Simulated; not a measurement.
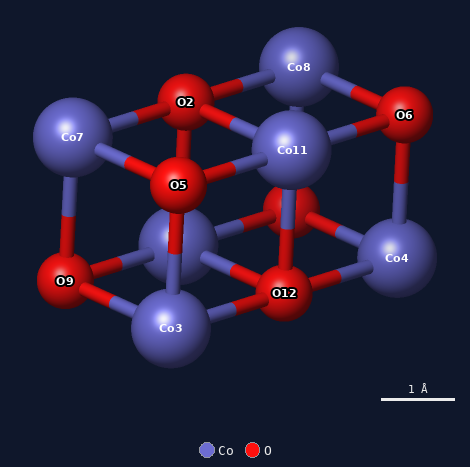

*The starting structure (ball-and-stick view of the molecule without its box, seen at a tilt; atoms are numbered from 1 in the order of the input).*

Bond lengths as drawn: Co–O 2.12 Å.

Geometry relaxation, with input and output: CoO (part 1 of 3)

CoO (12 atoms in the cell), computed with DFT PBE, scalar-relativistic, plane waves, PAW, spin-polarised.

The structure derives from an entry of the Crystallography Open Database. It belongs to a series of runs on one base structure; here: cluster of 12 atoms cut as a cube about point 0.06 0.10 0.03. Figures and captions count atoms from 1; the log counts them from 0 in places.

## The input
```yaml
crystal:
  lattice:
    - [10.6, 0.0, 0.0]
    - [0.0, 10.9, 0.0]
    - [0.0, 0.0, 13.3]
  atoms:
    - { symbol: Co, position: [0.3998039358, 0.4025616257, 0.5], spin: 2.74 }
    - { symbol: O, position: [0.6001960642, 0.4025616257, 0.5], spin: 0.4 }
    - { symbol: Co, position: [0.3998039358, 0.5974383743, 0.3402889804], spin: 2.74 }
    - { symbol: Co, position: [0.3998039358, 0.5974383743, 0.6597110196], spin: 2.74 }
    - { symbol: O, position: [0.6001960642, 0.5974383743, 0.3402889804], spin: 0.4 }
    - { symbol: O, position: [0.6001960642, 0.5974383743, 0.6597110196], spin: 0.4 }
    - { symbol: Co, position: [0.6001960642, 0.4025616257, 0.3402889804], spin: 2.74 }
    - { symbol: Co, position: [0.6001960642, 0.4025616257, 0.6597110196], spin: 2.74 }
    - { symbol: O, position: [0.3998039358, 0.4025616257, 0.3402889804], spin: 0.4 }
    - { symbol: O, position: [0.3998039358, 0.4025616257, 0.6597110196], spin: 0.4 }
    - { symbol: Co, position: [0.6001960642, 0.5974383743, 0.5], spin: 2.74 }
    - { symbol: O, position: [0.3998039358, 0.5974383743, 0.5], spin: 0.4 }
basis:
  ecutwfc: 420
kpoints:
  mp_grid: { grid: [1, 1, 1] }
hamiltonian:
  xc: pbe
scf:
  occupations: { method: gaussian, width: 0.05 }
output:
  forces: true
  eigenvalues: true
  populations: true
  write_density: true
  write_potential: true
  elf: true
  volumetric_format: npy
magnetization:
  spin_polarized: true
relax:
  adjacent_minimum: "off"
  f_tol: 0.03
  max_steps: 40
```

Machine: 4 threads of AMD EPYC (Zen 5), 450 GiB of memory available, shared host.

Run as:
```bash
dft run input.yaml --threads 4 --pin off --max-ram 11264MiB --backend cpu --events-out ev --progress --plain --runs-dir out
```

## What the program printed
```
Engine: dft, x86_64-unknown-linux-gnu
Pseudopotentials: kind: paw
Pseudopotential: Co, paw, valence charge 17, recommended cutoff 420 eV (normal), Co.paw
Pseudopotential: O, paw, valence charge 6, recommended cutoff 420 eV (normal), O.paw
Functional definition: PBE
  parameter kappa = 0.804
  parameter beta = 0.06672455060314922
  exchange = pbe_x(kappa = kappa, mu = beta*pi^2/3)
  correlation = pbe_c(beta = beta)
Crystal: 12 atoms, lattice volume = 1536.682 Å³
Basis set: ecut = 420 eV, 30091 PW (Γ), exchange–correlation on 144×150×180 points (8 copies of the dense FFT grid, shifted against one another)
Bands: 95, of which v1, the nominal top of the filled ones, is band 69 counted from 1 (68 counted from 0)
Symmetry: 4 space group operations
Space group: P2/m (ITA 10), of the structure as read, at distance tolerance 1.2e-4 Å
Magnetic group: BNS 10.42 (UNI 49), of the structure as read, at distance tolerance 1.2e-4 Å
k-points: 1
Non-local potential: Co, projectors of the file, l = 0: 3, l = 1: 2, l = 2: 3, l = 3: 1
Non-local potential: O, projectors of the file, l = 0: 2, l = 1: 2, l = 2: 1
PAW form: soft (Blöchl's): semilocal exchange-correlation on the pseudo side does not see the compensation charge
PAW one-centre angular grid: Co, 590 points (default); XC on 64 Gauss nodes
PAW one-centre angular grid: O, 110 points (default); XC on 64 Gauss nodes
Initial density: superposition of atomic densities (neutral atoms: chi_scale 0, normalization atom)
Starting moments: Σ|m| = 18.84 μB on 12 of 12 sites
Initial wavefunctions: pseudopotential atomic-orbital guess
Functional: x = pbe(κ = 0.804, μ = 0.2195149727645171), c = pbe(β = 0.06672455060314922)
SCF iter   1: F=—  HF=-34127.629870 eV  |F-HF|=—  |Δ(HF+E_count)|=         —  Δρ=1.67e-2 (↑1.67e-2 ↓1.66e-2)  dr2=2.06e1  dr2_m=6.28e-1  M=18.000 μB ∫|m|=18.042 μB  β_m=0.30  ethr=3.10e-3  ⟨swp⟩=9.0  Hψ=809  notcnv=0  defer=1
Mixer restart at iter 1: flushing history
preconditioner: auto → none  [metal: Δε(μ)=0.007 eV  Ē_g=5.816 eV  σ=0.050 eV  W_gap=0.08  n_scr=142 (ndim 8)  ℏωp=8.4 eV  f_vac=0.801  D(μ)=62.25/eV (n_scr^D=538)  sad-step TF]
SCF iter   2: F=—  HF=-34136.412848 eV  |F-HF|=—  |Δ(HF+E_count)|=    8.78e0  Δρ=1.27e-2 (↑8.89e-3 ↓1.27e-2)  dr2=1.10e1  dr2_m=4.29e-1  M=18.000 μB ∫|m|=18.072 μB  β_m=0.56  ethr=3.10e-3  ⟨swp⟩=3.0  Hψ=341  notcnv=0  defer=22
SCF iter   3: F=—  HF=-34141.230277 eV  |F-HF|=—  |Δ(HF+E_count)|=    4.82e0  Δρ=1.49e-2 (↑5.25e-3 ↓1.49e-2)  dr2=5.26e0  dr2_m=5.42e-1  M=18.000 μB ∫|m|=18.117 μB  β_m=0.52  ethr=3.10e-3  ⟨swp⟩=4.5  Hψ=448  notcnv=0  defer=23
SCF iter   4: F=—  HF=-34141.755353 eV  |F-HF|=—  |Δ(HF+E_count)|=   5.25e-1  Δρ=1.41e-2 (↑7.48e-3 ↓1.41e-2)  dr2=5.60e0  dr2_m=2.44e-1  M=18.000 μB ∫|m|=18.129 μB  β_m=0.40  ethr=3.10e-3  ⟨swp⟩=3.0  Hψ=347  notcnv=0  defer=24
SCF iter   5: F=—  HF=-34141.444663 eV  |F-HF|=—  |Δ(HF+E_count)|=   3.11e-1  Δρ=3.45e-3 (↑3.08e-3 ↓3.45e-3)  dr2=2.50e-1  dr2_m=5.03e-2  M=18.000 μB ∫|m|=18.131 μB  β_m=0.42  ethr=3.10e-3  ⟨swp⟩=2.0  Hψ=288  notcnv=0  defer=26
SCF iter   6: F=—  HF=-34141.445725 eV  |F-HF|=—  |Δ(HF+E_count)|=         —  Δρ=2.83e-3 (↑8.16e-4 ↓2.83e-3)  dr2=8.26e-2  dr2_m=3.32e-2  M=18.000 μB ∫|m|=18.133 μB  β_m=0.42  ethr=1.81e-4  ⟨swp⟩=2.0  Hψ=324  notcnv=0  defer=26
SCF iter   7: F=—  HF=-34141.483953 eV  |F-HF|=—  |Δ(HF+E_count)|=   3.82e-2  Δρ=1.36e-3 (↑6.85e-4 ↓1.36e-3)  dr2=9.95e-3  dr2_m=1.22e-2  M=18.000 μB ∫|m|=18.141 μB  β_m=0.57  ethr=5.99e-5  ⟨swp⟩=2.0  Hψ=292  notcnv=0  defer=26
SCF iter   8: F=—  HF=-34141.495389 eV  |F-HF|=—  |Δ(HF+E_count)|=   1.14e-2  Δρ=1.12e-3 (↑4.56e-4 ↓1.12e-3)  dr2=2.60e-2  dr2_m=2.95e-3  M=18.000 μB ∫|m|=18.145 μB  β_m=0.57  ethr=7.21e-6  ⟨swp⟩=2.5  Hψ=340  notcnv=0  defer=26
SCF iter   9: F=—  HF=-34141.496910 eV  |F-HF|=—  |Δ(HF+E_count)|=   1.52e-3  Δρ=3.74e-4 (↑1.43e-4 ↓3.74e-4)  dr2=1.63e-3  dr2_m=5.08e-4  M=18.000 μB ∫|m|=18.148 μB  β_m=0.60  ethr=7.21e-6  ⟨swp⟩=2.0  Hψ=314  notcnv=0  defer=26
SCF iter  10: F=—  HF=-34141.497185 eV  |F-HF|=—  |Δ(HF+E_count)|=   2.75e-4  Δρ=1.36e-4 (↑7.86e-5 ↓1.36e-4)  dr2=2.45e-4  dr2_m=6.40e-5  M=18.000 μB ∫|m|=18.151 μB  β_m=0.64  ethr=1.18e-6  ⟨swp⟩=2.5  Hψ=328  notcnv=0  defer=26
SCF iter  11: F=—  HF=-34141.497341 eV  |F-HF|=—  |Δ(HF+E_count)|=   1.56e-4  Δρ=9.82e-5 (↑2.66e-5 ↓9.82e-5)  dr2=5.60e-5  dr2_m=3.46e-5  M=18.000 μB ∫|m|=18.151 μB  β_m=0.82  ethr=1.78e-7  ⟨swp⟩=2.0  Hψ=281  notcnv=0  defer=26
SCF iter  12: F=—  HF=-34141.497481 eV  |F-HF|=—  |Δ(HF+E_count)|=   1.40e-4  Δρ=5.89e-5 (↑1.44e-5 ↓5.89e-5)  dr2=2.59e-5  dr2_m=1.20e-5  M=18.000 μB ∫|m|=18.152 μB  β_m=0.91  ethr=4.05e-8  ⟨swp⟩=2.0  Hψ=329  notcnv=0  defer=26
SCF iter  13: F=—  HF=-34141.497552 eV  |F-HF|=—  |Δ(HF+E_count)|=   7.13e-5  Δρ=4.09e-5 (↑1.61e-5 ↓4.09e-5)  dr2=2.97e-5  dr2_m=6.83e-6  M=18.000 μB ∫|m|=18.152 μB  β_m=0.91  ethr=1.87e-8  ⟨swp⟩=2.0  Hψ=327  notcnv=0  defer=26
SCF iter  14: F=—  HF=-34141.497574 eV  |F-HF|=—  |Δ(HF+E_count)|=   2.14e-5  Δρ=7.00e-5 (↑1.95e-5 ↓7.00e-5)  dr2=1.08e-4  dr2_m=1.17e-5  M=18.000 μB ∫|m|=18.152 μB  β_m=0.77  ethr=1.87e-8  ⟨swp⟩=2.0  Hψ=298  notcnv=0  defer=26  recentre
SCF iter  15: F=—  HF=-34141.497591 eV  |F-HF|=—  |Δ(HF+E_count)|=   1.74e-5  Δρ=7.38e-5 (↑1.40e-5 ↓7.38e-5)  dr2=1.11e-4  dr2_m=1.40e-5  M=18.000 μB ∫|m|=18.152 μB  β_m=0.61  ethr=1.87e-8  ⟨swp⟩=2.0  Hψ=326  notcnv=0  defer=26
SCF iter  16: F=—  HF=-34141.497594 eV  |F-HF|=—  |Δ(HF+E_count)|=   3.15e-6  Δρ=1.64e-5 (↑1.57e-5 ↓1.64e-5)  dr2=9.33e-6  dr2_m=1.20e-6  M=18.000 μB ∫|m|=18.152 μB  β_m=0.54  ethr=1.87e-8  ⟨swp⟩=2.0  Hψ=293  notcnv=0  defer=26
SCF iter  17: F=-34141.497584 eV  HF=-34141.497597 eV  |F-HF|=1.27e-5  |Δ(HF+E_count)|=   2.46e-6  Δρ=2.69e-5 (↑7.77e-6 ↓2.69e-5)  dr2=1.41e-5  dr2_m=1.95e-6  M=18.000 μB ∫|m|=18.152 μB  ethr=6.76e-9  ⟨swp⟩=18.0  Hψ=1639  notcnv=0
SCF 1 converged in 17 iterations: F = -34141.497584 eV  dr2 = 1.41e-5
  greatest PAW one-centre occupation: 1.004 electrons in one spin orbital (limit 2), on the Co atom at site 7 (counted from 0), in its partial waves of l = 1
relax step   1: F+E_penalty+E_count = -34141.49758396 eV  Δ(F+E_penalty+E_count) = +0.000e0 eV  max|allowed force component| = 2.280e0 eV/Å  Δτ_max = 0.0000 Å  (17 SCF iters, dr2 threshold 2.25e-5 eV, accepted)
Initial density: handed on by an earlier stage of this run
Starting moments: Σ|m| = 18.84 μB on 12 of 12 sites; this step starts from the density that it was given
Initial wavefunctions: those handed on with the density
iter 1 solved again at ethr=5.74e-4 eV; its pass at ethr=3.10e-3 eV (dr2=7.92e-1 eV) is discarded
SCF iter   1: F=—  HF=-34143.113966 eV  |F-HF|=—  |Δ(HF+E_count)|=         —  Δρ=1.57e-2 (↑5.63e-3 ↓1.57e-2)  dr2=7.91e-1  dr2_m=1.19e0  M=18.000 μB ∫|m|=18.138 μB  β_m=0.30  ethr=5.74e-4  ⟨swp⟩=1.0  Hψ=795  notcnv=0  defer=26
preconditioner: auto → Resta (q_TF=auto, 1.826 Å⁻¹)  ε∞=2.3  [insulator: Δε(μ)=0.085 eV  Ē_g=7.769 eV  σ=0.050 eV  W_gap=0.76  n_scr=142 (ndim 8)  ℏωp=9.0 eV  f_vac=0.849  D(μ)=16.37/eV (n_scr^D=72)  ε∞_Penn≈2.3  vacuum switching on, ρ_ref=4.4e-3 e/Å³]
spin=Collinear: Resta preconditioning applied to the charge; magnetization (m = ρ↑ − ρ↓) channel mixes plain (no charge-response kernel on spin).
SCF iter   2: F=—  HF=-34143.756764 eV  |F-HF|=—  |Δ(HF+E_count)|=   6.43e-1  Δρ=1.09e-2 (↑4.02e-3 ↓1.09e-2)  dr2=3.00e-1  dr2_m=5.76e-1  M=18.000 μB ∫|m|=18.143 μB  β_m=0.51  ethr=5.73e-4  ⟨swp⟩=2.5  Hψ=273  notcnv=0  defer=26
SCF iter   3: F=—  HF=-34144.364791 eV  |F-HF|=—  |Δ(HF+E_count)|=   6.08e-1  Δρ=8.07e-3 (↑2.65e-3 ↓8.07e-3)  dr2=9.80e-1  dr2_m=1.77e-1  M=18.000 μB ∫|m|=18.158 μB  β_m=0.44  ethr=2.17e-4  ⟨swp⟩=3.0  Hψ=407  notcnv=0  defer=26
SCF iter   4: F=—  HF=-34144.469740 eV  |F-HF|=—  |Δ(HF+E_count)|=   1.05e-1  Δρ=1.66e-3 (↑5.57e-4 ↓1.66e-3)  dr2=2.69e-2  dr2_m=8.84e-3  M=18.000 μB ∫|m|=18.164 μB  β_m=0.48  ethr=2.17e-4  ⟨swp⟩=2.5  Hψ=349  notcnv=0  defer=26
SCF iter   5: F=—  HF=-34144.483134 eV  |F-HF|=—  |Δ(HF+E_count)|=   1.34e-2  Δρ=1.37e-3 (↑2.99e-4 ↓1.37e-3)  dr2=1.06e-2  dr2_m=6.49e-3  M=18.000 μB ∫|m|=18.166 μB  β_m=0.74  ethr=1.95e-5  ⟨swp⟩=2.0  Hψ=324  notcnv=0  defer=26
SCF iter   6: F=—  HF=-34144.496667 eV  |F-HF|=—  |Δ(HF+E_count)|=   1.35e-2  Δρ=1.23e-3 (↑5.82e-4 ↓1.23e-3)  dr2=2.14e-2  dr2_m=3.54e-3  M=18.000 μB ∫|m|=18.168 μB  β_m=0.83  ethr=7.66e-6  ⟨swp⟩=2.0  Hψ=351  notcnv=0  defer=26
SCF iter   7: F=—  HF=-34144.502486 eV  |F-HF|=—  |Δ(HF+E_count)|=   5.82e-3  Δρ=4.86e-4 (↑3.63e-4 ↓4.86e-4)  dr2=4.95e-3  dr2_m=4.24e-4  M=18.000 μB ∫|m|=18.167 μB  β_m=0.72  ethr=7.66e-6  ⟨swp⟩=2.0  Hψ=352  notcnv=0  defer=26
SCF iter   8: F=—  HF=-34144.502715 eV  |F-HF|=—  |Δ(HF+E_count)|=   2.29e-4  Δρ=1.90e-4 (↑9.35e-5 ↓1.90e-4)  dr2=4.28e-4  dr2_m=1.26e-4  M=18.000 μB ∫|m|=18.167 μB  β_m=0.86  ethr=3.58e-6  ⟨swp⟩=2.0  Hψ=343  notcnv=0  defer=26
SCF iter   9: F=—  HF=-34144.503061 eV  |F-HF|=—  |Δ(HF+E_count)|=   3.46e-4  Δρ=1.88e-4 (↑4.04e-5 ↓1.88e-4)  dr2=3.61e-4  dr2_m=1.09e-4  M=18.000 μB ∫|m|=18.167 μB  β_m=0.93  ethr=3.10e-7  ⟨swp⟩=2.0  Hψ=296  notcnv=0  defer=26
SCF iter  10: F=—  HF=-34144.503348 eV  |F-HF|=—  |Δ(HF+E_count)|=   2.87e-4  Δρ=1.45e-4 (↑1.06e-4 ↓1.45e-4)  dr2=4.61e-4  dr2_m=4.09e-5  M=18.000 μB ∫|m|=18.166 μB  β_m=0.85  ethr=2.62e-7  ⟨swp⟩=2.0  Hψ=292  notcnv=0  defer=26
SCF iter  11: F=—  HF=-34144.503507 eV  |F-HF|=—  |Δ(HF+E_count)|=   1.58e-4  Δρ=8.57e-5 (↑2.86e-5 ↓8.57e-5)  dr2=7.76e-5  dr2_m=2.23e-5  M=18.000 μB ∫|m|=18.166 μB  β_m=0.92  ethr=2.62e-7  ⟨swp⟩=2.0  Hψ=314  notcnv=0  defer=26
SCF iter  12: F=—  HF=-34144.503637 eV  |F-HF|=—  |Δ(HF+E_count)|=   1.30e-4  Δρ=6.54e-5 (↑4.39e-5 ↓6.54e-5)  dr2=8.89e-5  dr2_m=7.04e-6  M=18.000 μB ∫|m|=18.166 μB  β_m=0.88  ethr=5.63e-8  ⟨swp⟩=2.0  Hψ=328  notcnv=0  defer=26
SCF iter  13: F=—  HF=-34144.503687 eV  |F-HF|=—  |Δ(HF+E_count)|=   4.98e-5  Δρ=5.55e-5 (↑3.63e-5 ↓5.55e-5)  dr2=7.53e-5  dr2_m=3.46e-6  M=18.000 μB ∫|m|=18.166 μB  β_m=0.77  ethr=5.63e-8  ⟨swp⟩=2.0  Hψ=325  notcnv=0  defer=26
SCF iter  14: F=—  HF=-34144.503696 eV  |F-HF|=—  |Δ(HF+E_count)|=   9.47e-6  Δρ=4.05e-5 (↑1.98e-5 ↓4.05e-5)  dr2=3.51e-5  dr2_m=2.14e-6  M=18.000 μB ∫|m|=18.166 μB  β_m=0.71  ethr=5.45e-8  ⟨swp⟩=2.5  Hψ=300  notcnv=0  defer=26
SCF iter  15: F=-34144.503685 eV  HF=-34144.503699 eV  |F-HF|=1.41e-5  |Δ(HF+E_count)|=   2.99e-6  Δρ=3.07e-5 (↑5.58e-6 ↓3.07e-5)  dr2=1.58e-5  dr2_m=2.66e-6  M=18.000 μB ∫|m|=18.166 μB  ethr=2.54e-8  ⟨swp⟩=18.5  Hψ=1597  notcnv=0
SCF 2 converged in 15 iterations: F = -34144.503685 eV  dr2 = 1.58e-5
  greatest PAW one-centre occupation: 1.003 electrons in one spin orbital (limit 2), on the Co atom at site 6 (counted from 0), in its partial waves of l = 1
relax step   2: F+E_penalty+E_count = -34144.50368503 eV  Δ(F+E_penalty+E_count) = -3.006e0 eV  max|allowed force component| = 1.654e0 eV/Å  Δτ_max = 0.1948 Å  (15 SCF iters, dr2 threshold 1.00e-4 eV, accepted)
[... from here on the SCF iterations and repeated set-up lines of each step are left out, up to the last step ...]
SCF 3 converged in 11 iterations: F = -34146.108335 eV  dr2 = 1.35e-5
relax step   3: F+E_penalty+E_count = -34146.10833547 eV  Δ(F+E_penalty+E_count) = -1.605e0 eV  max|allowed force component| = 6.479e-1 eV/Å  Δτ_max = 0.1949 Å  (11 SCF iters, dr2 threshold 1.00e-4 eV, accepted)
SCF 4 converged in 9 iterations: F = -34146.419195 eV  dr2 = 3.22e-6
relax step   4: F+E_penalty+E_count = -34146.41919487 eV  Δ(F+E_penalty+E_count) = -3.109e-1 eV  max|allowed force component| = 5.636e-1 eV/Å  Δτ_max = 0.0797 Å  (9 SCF iters, dr2 threshold 6.44e-5 eV, accepted)
SCF 5 converged in 9 iterations: F = -34146.800702 eV  dr2 = 5.58e-6
relax step   5: F+E_penalty+E_count = -34146.80070176 eV  Δ(F+E_penalty+E_count) = -3.815e-1 eV  max|allowed force component| = 7.674e-1 eV/Å  Δτ_max = 0.1941 Å  (9 SCF iters, dr2 threshold 4.88e-5 eV, accepted)
SCF 6 converged in 10 iterations: F = -34147.362229 eV  dr2 = 3.43e-5
relax step   6: F+E_penalty+E_count = -34147.36222929 eV  Δ(F+E_penalty+E_count) = -5.615e-1 eV  max|allowed force component| = 6.386e-1 eV/Å  Δτ_max = 0.2000 Å  (10 SCF iters, dr2 threshold 1.00e-4 eV, accepted)
SCF 7 converged in 9 iterations: F = -34147.828619 eV  dr2 = 2.50e-6
```

Timing: the PBE relaxation behind this (12 atoms in its input) took 71 s of wall time on 4 threads of AMD EPYC 9R45 (Zen 5). The machine was shared with other jobs. The program was a development build.
